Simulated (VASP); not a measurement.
# MoS2: NMR shieldings

Wanted: the shieldings and field gradients at the nuclei of MoS2. The cell has space group P6_3/mmc. The start is a cell from a database of measured crystal structures.

Method: PBE, no spin polarisation; plane waves and PAW (Mo_sv, S), in the first sound run; inputs show where later runs differ, in VASP 6.6.1.

The database entry behind the starting cell differs from later determinations by our own check (about 0.3 % long), so it need not match the best structure at ambient conditions.

## (1) The starting structure

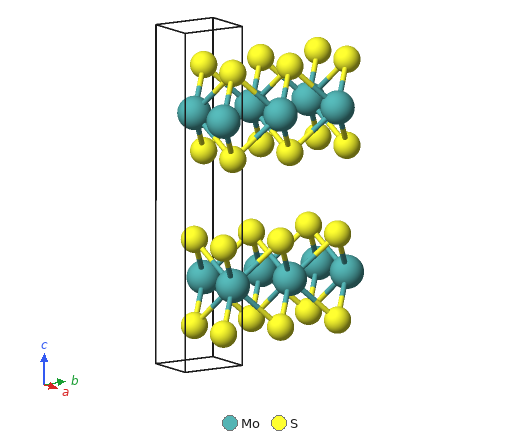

The cell as given, slightly off an axis (molybdenum teal, sulfur yellow). 2×3×1 cells are drawn.

Coordinates:

```xyz
6
Lattice="3.1690 0.0000 0.0000 -1.5845 2.7444 0.0000 0.0000 0.0000 12.3240" Properties=species:S:1:pos:R:3 pbc="T T T"
Mo    0.0000    1.8296    3.0810
Mo    1.5845    0.9148    9.2430
S     0.0000    1.8296    7.6779
S     1.5845    0.9148    1.5159
S     0.0000    1.8296   10.8081
S     1.5845    0.9148    4.6461
```

## (2) Ground state

A ground-state run shows first whether the cell has a gap, which the response steps need; its size sets how fine their mesh has to be.

File INCAR:

```
SYSTEM = MoS2
PREC = Accurate
ENCUT = 400
EDIFF = 1E-07
NELM = 100
ISMEAR = 0
SIGMA = 0.01
LREAL = .FALSE.
ALGO = Normal
GGA = PE
NBANDS = 32
LASPH = .TRUE.
LORBIT = 11
LWAVE = .FALSE.
LCHARG = .FALSE.
KPAR = 8
```

File POSCAR:

```
MoS2
1.0
    3.1690000000      0.0000000000      0.0000000000
   -1.5845000000      2.7444345046      0.0000000000
    0.0000000000      0.0000000000     12.3240000000
Mo S
2 4
Direct
    0.3333333333      0.6666666667      0.2500000000
    0.6666666667      0.3333333333      0.7500000000
    0.3333333333      0.6666666667      0.6230000000
    0.6666666667      0.3333333333      0.1230000000
    0.3333333333      0.6666666667      0.8770000000
    0.6666666667      0.3333333333      0.3770000000
```

File KPOINTS:

```
Automatic mesh
0
Gamma
8 8 2
0 0 0
```

PAW data sets: Mo_sv and S (PBE family, release 64).

Launch:

```sh
$ mpirun -np 8 vasp_std
```

The program printed:

```text
[banner, memory and clock lines left out]
running    8 mpi-ranks, on    1 nodes
 distrk:  each k-point on    1 cores,    8 groups
 distr:  one band on    1 cores,    1 groups

 POSCAR found type information on POSCAR MoS
 POSCAR found :  2 types and       6 ions
|                                                                             |
|           W    W    AA    RRRRR   N    N  II  N    N   GGGG   !!!           |
|           W    W   A  A   R    R  NN   N  II  NN   N  G    G  !!!           |
|           W    W  A    A  R    R  N N  N  II  N N  N  G       !!!           |
|           W WW W  AAAAAA  RRRRR   N  N N  II  N  N N  G  GGG   !            |
|           WW  WW  A    A  R   R   N   NN  II  N   NN  G    G                |
|           W    W  A    A  R    R  N    N  II  N    N   GGGG   !!!           |
|                                                                             |
|     For optimal performance we recommend to set                             |
|       NCORE = 2 up to number-of-cores-per-socket                            |
|     NCORE specifies how many cores store one orbital (NPAR=cpu/NCORE).      |
|     This setting can greatly improve the performance of VASP for DFT.       |
|     The default, NCORE=1 might be grossly inefficient on modern             |
|     multi-core architectures or massively parallel machines. Do your        |
|     Unfortunately you need to use the default for GW and RPA                |
|     calculations (for HF NCORE is supported but not extensively tested      |
|     yet).                                                                   |
|                                                                             |

 LDA part: xc-table for (Slater+PW92), standard interpolation
 POSCAR, INCAR and KPOINTS ok, starting setup
 FFT: planning ... GRIDC
 FFT: planning ... GRID_SOFT
 FFT: planning ... GRID
 WAVECAR not read
 entering main loop
       N       E                     dE             d eps       ncg     rms          rms(c)
DAV:   1     0.379293497084E+03    0.37929E+03   -0.26243E+04  1456   0.126E+03
DAV:   2    -0.272634426096E+02   -0.40656E+03   -0.39552E+03  1616   0.351E+02
DAV:   3    -0.462139238366E+02   -0.18950E+02   -0.18798E+02  1656   0.691E+01
DAV:   4    -0.465535878974E+02   -0.33966E+00   -0.33922E+00  1528   0.956E+00
DAV:   5    -0.465639066958E+02   -0.10319E-01   -0.10314E-01  1720   0.145E+00    0.338E+01
DAV:   6    -0.444089305587E+02    0.21550E+01   -0.20684E+01  1408   0.247E+01    0.132E+01
DAV:   7    -0.439573166979E+02    0.45161E+00   -0.91093E+00  1440   0.158E+01    0.810E+00
DAV:   8    -0.436046661214E+02    0.35265E+00   -0.14556E+00  1592   0.677E+00    0.294E+00
DAV:   9    -0.436167583253E+02   -0.12092E-01   -0.13569E-01  1672   0.182E+00    0.133E+00
DAV:  10    -0.436076220528E+02    0.91363E-02   -0.60346E-02  1544   0.141E+00    0.357E-01
DAV:  11    -0.436076988706E+02   -0.76818E-04   -0.22907E-03  1576   0.271E-01    0.203E-01
DAV:  12    -0.436075789381E+02    0.11993E-03   -0.60068E-04  1600   0.128E-01    0.791E-02
DAV:  13    -0.436075845091E+02   -0.55711E-05   -0.13354E-04  1648   0.598E-02    0.731E-03
DAV:  14    -0.436075880321E+02   -0.35230E-05   -0.99135E-06  1560   0.169E-02    0.141E-02
DAV:  15    -0.436075884714E+02   -0.43937E-06   -0.17280E-06  1360   0.699E-03    0.473E-03
DAV:  16    -0.436075884081E+02    0.63336E-07   -0.76985E-07  1376   0.485E-03
   1 F= -.43607588E+02 E0= -.43607588E+02  d E =-.196593E-51
```

The job ended after 9.4 s (8 MPI ranks of AMD EPYC 9R45, shared host; peak memory 1.7 GiB; 63 s of CPU time).

Lines that name or quote the potential files are left out of all logs, and their timing lines are given in words.

Parts of OUTCAR (step 2):

```text
ion  position               nearest neighbor table
   1  0.333  0.667  0.250-   4 2.41   6 2.41   4 2.41   6 2.41   4 2.41   6 2.41
   2  0.667  0.333  0.750-   3 2.41   5 2.41   3 2.41   5 2.41   3 2.41   5 2.41
   3  0.333  0.667  0.623-   2 2.41   2 2.41   2 2.41
   4  0.667  0.333  0.123-   1 2.41   1 2.41   1 2.41
   5  0.333  0.667  0.877-   2 2.41   2 2.41   2 2.41
   6  0.667  0.333  0.377-   1 2.41   1 2.41   1 2.41

  LATTYP: Found a hexagonal cell.
 ALAT       =     3.1690000000
 C/A-ratio  =     3.8889239508

 Subroutine GETGRP returns: Found 24 space group operations
 (whereof 12 operations were pure point group operations)

The static configuration has the point symmetry D_3d.
 The point group associated with its full space group is D_6h.

 Found     20 irreducible k-points:

   k-points           NKPTS =     20   k-points in BZ     NKDIM =     20   number of bands    NBANDS=     32

   dimension x,y,z NGX =    24 NGY =   24 NGZ =   80
   dimension x,y,z NGXF=    48 NGYF=   48 NGZF=  160

   ENCUT  =  400.0 eV  29.40 Ry    5.42 a.u.   5.17  5.17 20.10*2*pi/ulx,y,z

   NELECT =      52.0000    total number of electrons

 k-points in reciprocal lattice and weights: Automatic mesh
   0.00000000  0.00000000  0.00000000       0.008
   0.12500000  0.00000000  0.00000000       0.047
   0.25000000  0.00000000  0.00000000       0.047
   0.37500000 -0.00000000  0.00000000       0.047
   0.50000000  0.00000000  0.00000000       0.023
   0.12500000  0.12500000  0.00000000       0.047
   0.25000000  0.12500000  0.00000000       0.094
   0.37500000  0.12500000  0.00000000       0.094
   0.25000000  0.25000000  0.00000000       0.047
[...]
0.25000000  0.25000000  0.50000000       0.047
   0.37500000  0.25000000  0.50000000       0.047

 average (electrostatic) potential at core
       1 -74.7565       2 -74.7565       3 -84.4710       4 -84.4710       5 -84.4710
       6 -84.4710

 E-fermi :   7.5898

 k-point     1 :       0.0000    0.0000    0.0000
  band No.  band energies     occupation
    ...
     22       5.3693      2.00000
     23       5.3693      2.00000
     24       6.3007      2.00000
     25       6.3483      2.00000
     26       7.4854      2.00000
     27       9.5947      0.00000
     28       9.5947      0.00000
     29       9.6231      0.00000
     30       9.6231      0.00000
     31       9.7586      0.00000
    ...

 k-point     2 :       0.1250    0.0000    0.0000
  band No.  band energies     occupation
    ...
     22       5.0285      2.00000
     23       5.4750      2.00000
     24       6.3507      2.00000
     25       6.4376      2.00000
     26       7.0333      2.00000
     27       9.2777      0.00000
     28       9.3895      0.00000
     29       9.4974      0.00000
     30       9.5397      0.00000
     31       9.6020      0.00000
    ...

 k-point     3 :       0.2500    0.0000    0.0000
  band No.  band energies     occupation
    ...
     22       5.0997      2.00000
     23       5.1862      2.00000
     24       5.8746      2.00000
     25       6.0045      2.00000
     26       6.1284      2.00000
     27       8.7082      0.00000
     28       9.0902      0.00000
     29       9.3006      0.00000
     30       9.5400      0.00000
     31       9.5794      0.00000
    ...

  Total        0.9870490      0.9870490      1.2325122      0.0000000     -0.0000000      0.0000000
  in kB       14.7544313     14.7544313     18.4236214      0.0000000     -0.0000000      0.0000000
  external PRESSURE =      15.9774947 kB  Pullay stress =       0.0000000 kB

  energy-cutoff  :      400.00
  volume of cell :      107.18
      direct lattice vectors                 reciprocal lattice vectors
     3.169000000  0.000000000  0.000000000     0.315556958  0.182186895  0.000000000
    -1.584500000  2.744434505  0.000000000     0.000000000  0.364373789  0.000000000
     0.000000000  0.000000000 12.324000000     0.000000000  0.000000000  0.081142486

 POSITION                                       TOTAL-FORCE (eV/Angst)
 -----------------------------------------------------------------------------------
     -0.00000      1.82962      3.08100         0.000000      0.000000     -0.000000
      1.58450      0.91481      9.24300        -0.000000      0.000000     -0.000000
     -0.00000      1.82962      7.67785        -0.000000      0.000000      0.074711
      1.58450      0.91481      1.51585         0.000000      0.000000      0.074711
     -0.00000      1.82962     10.80815        -0.000000      0.000000     -0.074711
      1.58450      0.91481      4.64615         0.000000     -0.000000     -0.074711
 -----------------------------------------------------------------------------------
    total drift:                               -0.000000      0.000000     -0.000000

  FREE ENERGIE OF THE ION-ELECTRON SYSTEM (eV)
  ---------------------------------------------------
  free  energy   TOTEN  =       -43.6075884081 eV

  energy  without entropy=      -43.6075884081  energy(sigma->0) =      -43.60758841

 total charge
# of ion       s       p       d       tot
------------------------------------------
    1        2.291   6.220   3.944  12.455
    2        2.291   6.220   3.944  12.455
    3        1.365   2.337   0.000   3.702
    4        1.365   2.337   0.000   3.702
    5        1.365   2.337   0.000   3.702
    6        1.365   2.337   0.000   3.702
--------------------------------------------------
tot         10.041  21.790   7.887  39.719

[... 3 further parts left out ...]
```

The gap is read on the k-mesh alone, so it is an upper bound where the band edges lie off the mesh.

This step gave:

* free energy (TOTEN): -43.61 eV
* Fermi energy: 7.590 eV
* pressure: 1.598 GPa
* gap on the k-mesh: 0.9937 eV
* least direct gap on the k-mesh: 1.935 eV

The cell has a gap of 0.994 eV on this mesh. Spin-orbit coupling is left out, which can shift or reorder these edges. Forces of up to 0.075 eV/Å remain in these settings.

(Part 1 of 3 ends here.)

[Lines on the potential files, build, host, timing and source positions are cut from VASP's logs without a mark.]

[Logs are printed without paths, hosts, clocks, repeated set-up lines and the standing remarks that a program may print on its own settings, such as how far it seeks lower states.]

[Hosts, paths, dates, database ids (printed as entryN), source tags and the programs' standing remarks are cut or masked in the printed files.]
